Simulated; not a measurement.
# Exchange in RbFeF₃, computed in two ways

RbFeF₃ (space group Pm3̄m, No. 221), a = 4.221 Å. Both sets of couplings belong to the same antiferromagnetic state, computed with PBEsol+U (a plane-wave cutoff of 420 eV and 3 × 6 × 6 k-points for the magnetic cell of 10 atoms), with U = 4.5 eV on Fe d. One comes from small turns of the moments, whose directions were held while everything else could respond; the other from the magnetic force theorem: the moments turn rigidly by small angles and nothing else responds. Energies follow E = −Σ J(ij) e(i)·e(j) with each pair counted twice, so J > 0 favours parallel moments.

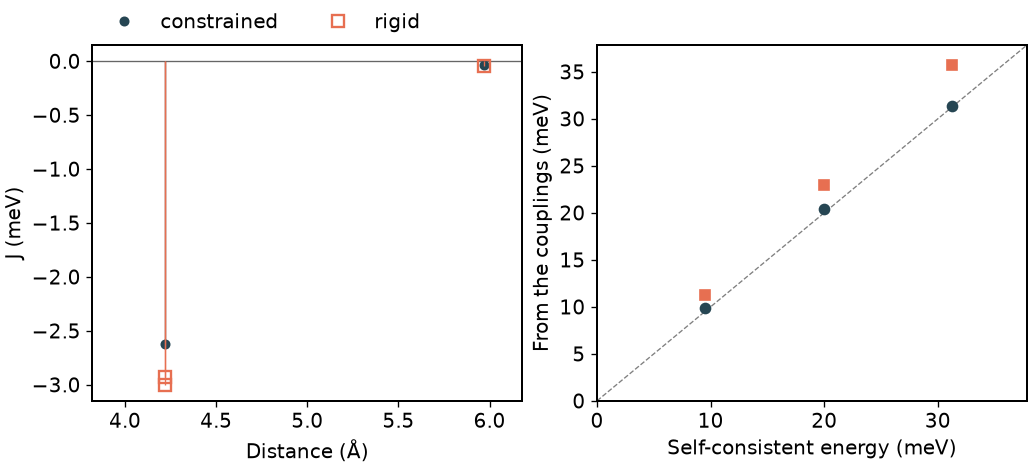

At 4.22 Å, where coupling is strongest, J is −2.61 meV with constrained and −2.98 meV with rigid moments (means over the pairs at this distance, which aren't all alike). The second plot sets the energies of three other collinear orders, as the couplings predict them, against self-consistent runs (all per magnetic atom and from this state). The constrained set is off by 0.45 meV at most, the rigid one by 4.44 meV, and the constrained set is closer for every order. Rigid moments are the cheaper approximation; they can miss the size of a coupling and at times its sign. In experiment too, the crystal is an antiferromagnet. The cell is a computed one from the Materials Project, not a measured one.

Measured cost of the runs behind these results (PBEsol+U, spin-polarised, RbFeF3, cutoff 420 eV), all on 8 threads of Intel Xeon at 2.70GHz, shared host:

| run | atoms | k-mesh | runs | wall time |
| --- | --- | --- | --- | --- |
| SCF | 5 | 6×6×6 | 1 | 34 s |
| SCF | 10 | 6×6×3 | 1 | 6.6 s |
| SCF | 10 | 6×3×6 | 1 | 5.8 s |
| SCF, exchange couplings and bands, from a saved state | 10 | 3×6×6 | 2 | 80 s to 10 min each |

Each time is that of one step. Some steps read the files of earlier runs, which need not all be listed here.
